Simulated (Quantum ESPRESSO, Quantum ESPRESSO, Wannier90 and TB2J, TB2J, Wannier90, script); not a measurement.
**TB2J couplings of CoO against self-consistent energies**

How well do couplings taken about one state of CoO predict the energy of another order?

Calculated with Quantum ESPRESSO, Wannier90 and TB2J; PBE, plane waves, collinear spins.

## (1) The starting structure

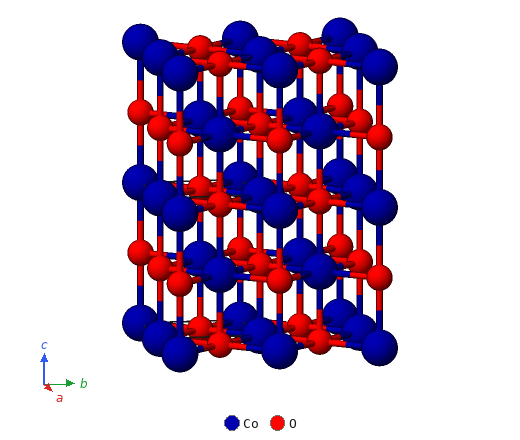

The cell as given, slightly off an axis (cobalt blue, oxygen red). 2×2×2 cells are drawn. This picture shows the conventional cell, with its axes. Some periodic images of atoms are drawn too.

The cell is taken from the Crystallography Open Database. 

## (2) Collinear state

Isotropic couplings come from the two spin channels of a collinear state, so this run has no spin–orbit coupling. It also sets the energy scale for the windows.

Starting order: parallel moments.

scf.in reads:

```
&control
  calculation = 'scf', prefix = 'w', outdir = './tmp', pseudo_dir = './pseudo'
/
&system
  ibrav = 0, nat = 2, ntyp = 2
  ecutwfc = 82
  occupations = 'smearing', smearing = 'fd', degauss = 0.003675
  nbnd = 17
  nspin = 2
  starting_magnetization(1) = 0.265
/
&electrons
  conv_thr = 1e-09, mixing_beta = 0.1, mixing_mode = 'plain', electron_maxstep = 100
/
CELL_PARAMETERS angstrom
 -1.50800000 1.50800000 2.10724754
 1.50800000 -1.50800000 2.10724754
 1.50800000 1.50800000 -2.10724754
ATOMIC_SPECIES
 Co 1.0 Co.upf
 O 1.0 O.upf
ATOMIC_POSITIONS crystal
 Co 0.00000000 0.00000000 0.00000000
 O 0.50000000 0.50000000 0.00000000
K_POINTS automatic
 7 7 7 0 0 0
```

Run with:

```console
$ OMP_NUM_THREADS=1 mpirun -n 4 pw.x -nk 4 -in scf.in > scf.out
```

Numbers of over 12 decimals in the logs are rounded to 6 here.

The log of the run:

```text
[excerpt: banner, timings and solver notes left out]
Program PWSCF v.7.5 starts
     bravais-lattice index     =            0
     lattice parameter (alat)  =       5.6656  a.u.
     unit-cell volume          =     129.3525 (a.u.)^3
     number of atoms/cell      =            2
     number of atomic types    =            2
     number of electrons       =        23.00
     number of Kohn-Sham states=           17
     kinetic-energy cutoff     =      82.0000  Ry
     charge density cutoff     =     328.0000  Ry
     scf convergence threshold =      1.0E-09
     mixing beta               =       0.1000
     number of iterations used =            8  plain     mixing
     Exchange-correlation= PBE
                           (   1   4   3   4   0   0   0)
     celldm(1)=   5.665593  celldm(2)=   0.000000  celldm(3)=   0.000000
     celldm(4)=   0.000000  celldm(5)=   0.000000  celldm(6)=   0.000000
     crystal axes: (cart. coord. in units of alat)
               a(1) = (  -0.502985   0.502985   0.702860 )
               a(2) = (   0.502985  -0.502985   0.702860 )
               a(3) = (   0.502985   0.502985  -0.702860 )
     reciprocal axes: (cart. coord. in units 2 pi/alat)
               b(1) = (  0.000000  0.994066  0.711379 )
               b(2) = (  0.994066  0.000000  0.711379 )
               b(3) = (  0.994066  0.994066  0.000000 )
     PseudoPot. # 1 for Co read from file:
     ./pseudo/Co.upf
     Pseudo is Norm-conserving + core correction, Zval = 17.0
     Generated using ONCVPSP code by D. R. Hamann
     PseudoPot. # 2 for O  read from file:
     ./pseudo/O.upf
     Pseudo is Norm-conserving + core correction, Zval =  6.0
     Generated using ONCVPSP code by D. R. Hamann
     atomic species   valence    mass     pseudopotential
     Co               17.00     1.00000     Co( 1.00)
     O                 6.00     1.00000     O ( 1.00)
     Starting magnetic structure
     atomic species   magnetization
     Co              0.265
     O               0.000
     16 Sym. Ops., with inversion, found
   Cartesian axes
     site n.     atom                  positions (alat units)
         1        Co     tau(   1) = (   0.0000000   0.0000000   0.0000000  )
         2        O      tau(   2) = (   0.0000000   0.0000000   0.7028603  )
     number of k points=    40  Fermi-Dirac smearing, width (Ry)=  0.0037
[... cut ...]
          k =-0.8521-0.1420-0.1016 (  1633 PWs)   bands (ev):
   -79.8202 -43.0597 -43.0162 -43.0116  -4.0225   7.9856   9.5042   9.7488
    13.1262  14.3785  14.5121  15.2034  15.8124  22.1011  24.6429  25.5216
    29.1305
          k = 0.0000 0.5680-0.0000 (  1620 PWs)   bands (ev):
   -79.8208 -43.0475 -43.0270 -43.0031  -4.0917   7.7291   8.9509   9.7758
    14.0515  14.1437  14.4104  15.3357  16.8607  22.1499  24.5147  25.0154
    29.4613
          k = 0.1420 0.7100-0.0000 (  1624 PWs)   bands (ev):
   -79.8201 -43.0551 -43.0232 -43.0097  -3.9632   8.4753   8.4941   9.5996
    13.7337  14.1268  14.5009  15.3287  16.0549  23.2390  24.2980  24.8063
    28.4035
          k =-0.0000-0.0000 0.6098 (  1636 PWs)   bands (ev):
   -79.8202 -43.0635 -43.0119 -43.0119  -4.0933   7.8317  10.4374  10.4374
    12.1266  14.5124  14.5124  14.8651  15.3769  21.0840  24.7601  26.5931
    30.5447
          k =-0.0000 0.8521-0.0000 (  1632 PWs)   bands (ev):
   -79.8200 -43.0631 -43.0160 -43.0113  -4.0066   7.9801   9.5689  10.2377
    12.6605  14.4422  14.5001  15.2906  15.3975  21.5397  24.6732  25.7555
    30.3608
     the Fermi energy is    14.3445 ev
!    total energy              =    -339.06487644 Ry
     estimated scf accuracy    <          6.9E-11 Ry
     smearing contrib. (-TS)   =      -0.00227444 Ry
     internal energy E=F+TS    =    -339.06260200 Ry
     The total energy is F=E-TS. E is the sum of the following terms:
     one-electron contribution =    -152.20857946 Ry
     hartree contribution      =      90.91709362 Ry
     xc contribution           =     -64.47868030 Ry
     ewald contribution        =    -213.29243586 Ry
     total magnetization       =     2.99 Bohr mag/cell
     absolute magnetization    =     3.01 Bohr mag/cell
     convergence has been achieved in  21 iterations
     XML data file, charge density, pseudopotentials, collected wavefunctions
     Called by init_run:
     Called by electrons:
     Called by c_bands:
     Called by *egterg:
     Called by h_psi:
                                        0.00s GPU  (    1228 calls)
     General routines
     Parallel routines
=------------------------------------------------------------------------------=
   JOB DONE.
=------------------------------------------------------------------------------=
=------------------------------------------------------------------------------=
   JOB DONE.
=------------------------------------------------------------------------------=
```

Run time: 21 s. Hardware: 4 MPI ranks of Arm Neoverse V1, shared host; 85 s of CPU time.

Numbers from this step:

* Fermi energy: 14.34 eV
* magnetization: 2.99 μB
* absolute magnetization: 3.01 μB

Spin moment in the sphere by atom:

```
atom  spin moment in the sphere (μB)
 Co1                            2.52
  O2                            0.35
```

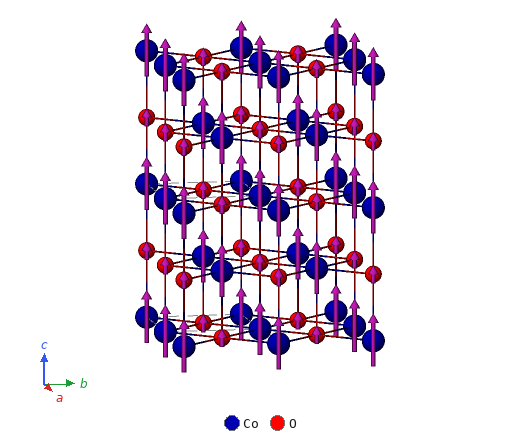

Spin moment in the sphere as arrows, the longest 2.52 μB. Up and down stand for the sign. Arrows give size and sign along the axis of quantisation, drawn up and down the page. Each arrow also spans its atom, so small moments look longer than they are. 2×2×2 conventional cells are drawn. Some periodic images of atoms are drawn too.

The run ends ferromagnetic, in the typed pattern.

## (3) States on the Wannier mesh

This interface needs every point of a uniform mesh, without symmetry, and many empty states for the outer window.

nscf.in reads:

```
&control
  calculation = 'nscf', prefix = 'w', outdir = './tmp', pseudo_dir = './pseudo', verbosity = 'low'
/
&system
  ibrav = 0, nat = 2, ntyp = 2
  ecutwfc = 82
  occupations = 'smearing', smearing = 'fd', degauss = 0.003675
  nbnd = 21
  nspin = 2
  starting_magnetization(1) = 0.265
  nosym = .true., noinv = .true.
/
&electrons
  conv_thr = 1e-09, mixing_beta = 0.1, mixing_mode = 'plain', electron_maxstep = 100, diago_full_acc = .true.
/
CELL_PARAMETERS angstrom
 -1.50800000 1.50800000 2.10724754
 1.50800000 -1.50800000 2.10724754
 1.50800000 1.50800000 -2.10724754
ATOMIC_SPECIES
 Co 1.0 Co.upf
 O 1.0 O.upf
ATOMIC_POSITIONS crystal
 Co 0.00000000 0.00000000 0.00000000
 O 0.50000000 0.50000000 0.00000000
K_POINTS crystal
216
 0.0000000000 0.0000000000 0.0000000000 0.00462963
 0.0000000000 0.0000000000 0.1666666667 0.00462963
 0.0000000000 0.0000000000 0.3333333333 0.00462963
 ... (the rest of the uniform mesh)
```

Run with:

```console
$ OMP_NUM_THREADS=1 mpirun -n 4 pw.x -nk 4 -in nscf.in > nscf.out
```

The log of the run:

```text
[excerpt: banner, timings and solver notes left out]
[banner, memory and clock lines left out]
     bravais-lattice index     =            0
     lattice parameter (alat)  =       5.6656  a.u.
     unit-cell volume          =     129.3525 (a.u.)^3
     number of atoms/cell      =            2
     number of atomic types    =            2
     number of electrons       =        23.00
     number of Kohn-Sham states=           21
     kinetic-energy cutoff     =      82.0000  Ry
     charge density cutoff     =     328.0000  Ry
[...]
new r_m :   0.2899 (alat units)  1.6426 (a.u.) for type    2
     The potential is recalculated from file :
     ./tmp/w.save/charge-density
     Starting wfcs are   14 randomized atomic wfcs +    7 random wfcs
     Band Structure Calculation
     End of band structure calculation
     Number of k-points >= 100: set verbosity='high' to print the bands.
     the Fermi energy is    14.3426 ev
     (compare with:    14.3445 eV, computed in scf)
     XML data file, pseudopotentials, collected wavefunctions
                                        0.00s GPU  (    3618 calls)
                                        0.00s GPU  (    3618 calls)
```

Elapsed: 42 s, on 4 MPI ranks.

## (4) The interface to Wannier90, spin up

Overlaps and projections are written for Wannier90; the same call with spin_component = 'down' serves the other channel.

pw2wan.in reads:

```
&inputpp
  outdir = './tmp', prefix = 'w', seedname = 'w_up'
  write_mmn = .true., write_amn = .true., spin_component = 'up'
/
```

Run with:

```console
$ OMP_NUM_THREADS=1 mpirun -n 4 pw2wannier90.x -in pw2wan.in > pw2wannier90_up.out
```

The log of the run:

```text
[excerpt: banner, timings and solver notes left out]
[banner, memory and clock lines left out]
     Reading nscf_save data
     ./tmp/w.save/
     IMPORTANT: XC functional enforced from input :
     Exchange-correlation= PBE
                           (   1   4   3   4   0   0   0)
     Any further DFT definition will be discarded
     Please, verify this is what you really want
     Reading collected, re-writing distributed wavefunctions
      Spin CASE ( up )
  Wannier mode is: standalone
  -----------------
  *** Reading nnkp
  -----------------
[...]
0.000000    0.000000    0.000000  2  2  1    1.000000
[... cut ...]
  Reading data about k-point neighbours
  All neighbours are found
  Opening pp-files
  *** Compute  A projections
  Number of local k points =      432
     431     432
  AMN calculated
  ---------------
  *** Compute  M
  ---------------
  Number of local k points =      432
     431     432
  MMN calculated
  *** Orbital terms are not computed
  *** SHC terms are not computed
  ----------------
  *** Write bands
  ----------------
  *** Plot info is not printed
  *** Parity info is not printed
  ------------
  *** Stop pp
  ------------
     Internal routines:
     Internal routines:
```

The job ended after 15 s (4 MPI ranks).

## (5) Wannier90, spin up

The subspace is chosen for smoothness across the zone with the frozen states kept; with no localisation steps the functions are the projections of the trial orbitals on that subspace.

w_up.win reads:

```
num_wann = 10
num_bands = 17
exclude_bands = 1-4
dis_win_max = 36.14
dis_froz_max = 17.34
dis_num_iter = 100
dis_conv_tol = 1e-7
dis_mix_ratio = 0.8
num_iter = 0
conv_tol = 1e-6
conv_window = 4
num_print_cycles = 50
guiding_centres = true
write_hr = true
write_xyz = true
begin projections
f=0.000000,0.000000,0.000000:s;d
f=0.500000,0.500000,0.000000:s;p
end projections
begin unit_cell_cart
ang
 -1.50800000 1.50800000 2.10724754
 1.50800000 -1.50800000 2.10724754
 1.50800000 1.50800000 -2.10724754
end unit_cell_cart
begin atoms_frac
Co 0.00000000 0.00000000 0.00000000
O 0.50000000 0.50000000 0.00000000
end atoms_frac
mp_grid = 6 6 6
begin kpoints
 0.0000000000 0.0000000000 0.0000000000
 0.0000000000 0.0000000000 0.1666666667
 0.0000000000 0.0000000000 0.3333333333
 ... (the rest of the uniform mesh)
end kpoints
```

Run with:

```console
$ OMP_NUM_THREADS=1 mpirun -n 4 wannier90.x w_up > wannier90_up.out
```

The log of the run:

```text
[excerpt: banners, tables of k-points and intermediate centres left out]
                                    SYSTEM
                                    ------
                              Lattice Vectors (Ang)
                    a_1    -1.508000   1.508000   2.107248
                    a_2     1.508000  -1.508000   2.107248
                    a_3     1.508000   1.508000  -2.107248
                   Unit Cell Volume:      19.16806  (Ang^3)
                        Reciprocal-Space Vectors (Ang^-1)
                    b_1     0.000000   2.083284   1.490851
[...]
 All done: wannier90 exiting
```

Read from the output:

```yaml
gauge_invariant_spread: 5.699 Å²
diagonal_spread: 0 Å²
off_diagonal_spread: 1.514 Å²
total_spread: 7.213 Å²
```

Interpolated by postw90 (geninterp) along a path through the zone, the model misses the run's bands near the Fermi energy by 19 meV r.m.s. (91 meV at most).

## (6) Wannier90, spin down

w_dn.win is the same file as w_up.win; the overlaps are those of the other spin channel.

Run with:

```console
$ OMP_NUM_THREADS=1 mpirun -n 4 wannier90.x w_dn > wannier90_dn.out
```

The log of the run:

```text
[excerpt: banners, tables of k-points and intermediate centres left out]
                                    SYSTEM
                                    ------
                              Lattice Vectors (Ang)
                    a_1    -1.508000   1.508000   2.107248
                    a_2     1.508000  -1.508000   2.107248
                    a_3     1.508000   1.508000  -2.107248
                   Unit Cell Volume:      19.16806  (Ang^3)
                        Reciprocal-Space Vectors (Ang^-1)
                    b_1     0.000000   2.083284   1.490851
[...]
 All done: wannier90 exiting
```

Numbers from this step:

```
gauge-invariant spread : 6.083 Å²
diagonal spread        : 0 Å²
off-diagonal spread    : 1.507 Å²
total spread           : 7.590 Å²
```

Interpolated by postw90 (geninterp) along a path through the zone, the model misses the run's bands near the Fermi energy by 2 meV r.m.s. (11 meV at most).

## (7) Couplings by TB2J, mesh 11×11×11

TB2J builds Green's functions from the two spin models and rotates the on-site exchange splitting of each magnetic atom.

Run with:

```console
$ OMP_NUM_THREADS=1 wann2J.py --posfile POSCAR --efermi 14.3445 --kmesh 11 11 11 --elements Co --prefix_up w_up --prefix_down w_dn --emin -21.5 --nz 60 --rcut 8 --np 1 --output_path TB2J_results > tb2j.out
```

The log of the run:

```text
TB2J version 0.9.22
Copyright (C) 2018-2026  TB2J group.
This software is distributed with the 2-Clause BSD License, without any warranty. For more details, see the LICENSE file delivered with this software.
Reading atomic structure from file ./POSCAR.
Reading Wannier90 hamiltonian: spin up.
Reading Wannier90 hamiltonian: spin down.
Starting to calculate exchange.
Using CPU for calculation.
starting to prepare eigenvalues and eigenvectors for 1331 k-points...
Finished preparing eigenvalues and eigenvectors.
starting to prepare eigenvalues and eigenvectors for 1331 k-points...
Finished preparing eigenvalues and eigenvectors.
A gap is found at -20.806810, set emin to it.
Green's function Calculation started.
All calculation finished. The results are in TB2J_results directory.
```

The first shells (meV; mean, least and largest); the sums below use all pairs:

```
 pair  distance (Å)  pairs   mean  least  largest
Co-Co         2.998      8   3.03   3.03     3.03
Co-Co         3.016      4   2.38   2.38     2.38
Co-Co         4.214      2  -22.0  -22.0    -22.0
Co-Co         4.265      4  -21.7  -21.7    -21.7
Co-Co         5.182      8  0.115  0.115    0.115
Co-Co         5.214     16  0.119  0.119    0.119
Co-Co         5.996      8  0.969  0.969    0.969
Co-Co         6.032      4  0.638  0.638    0.638
```

A run on the coarser mesh 7×7×7 gave 3.12 meV for the first shell, close to this value; farther shells can move more.

[end of part 1 of 2]

[Logs and program files are shortened in this print: banners, set-up blocks, solver, clock and traceback lines can be left out without a mark of their own.]

[Logs are printed without paths, hosts, clocks, repeated set-up lines and the standing remarks that a program may print on its own settings, such as how far it seeks lower states.]

[Hosts, paths, dates, database ids (printed as entryN), source tags and the programs' standing remarks are cut or masked in the printed files.]

[Where a cell is said to come from a database of computed structures, the database is the Materials Project.]

[Lattice constants of own cells that a recipe calls measured were typed without a cited source.]
